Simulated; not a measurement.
# Relaxation around La on the Sn site in SnO₂

La on the Sn site in SnO₂, a crystal with space group P4₂/mnm: charge state −1, in a supercell of 72 atoms. The atoms were relaxed with r²SCAN.

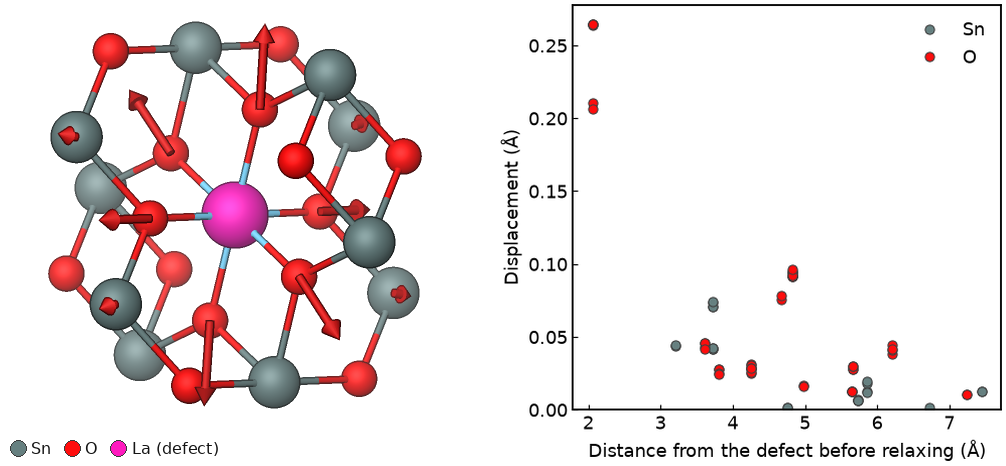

Left: the surroundings of the defect before relaxing, with arrows 6 times as long as the displacements. Right: how far each other atom moves.

The nearest neighbours of the La atom are six O. Their distance from it grows from 2.06 to 2.30 Å on average. The largest displacement of another atom is 0.26 Å; beyond 4.8 Å, half the shortest distance between a defect and its periodic image, no atom moves by more than 0.10 Å.

Measured cost: 3.2 min on 4 threads of Arm Neoverse V1, shared host (relaxation of atoms, r2SCAN, LaSn23O48, 72 atoms, charge -1, k-mesh 1×1×1, cutoff 500 eV).
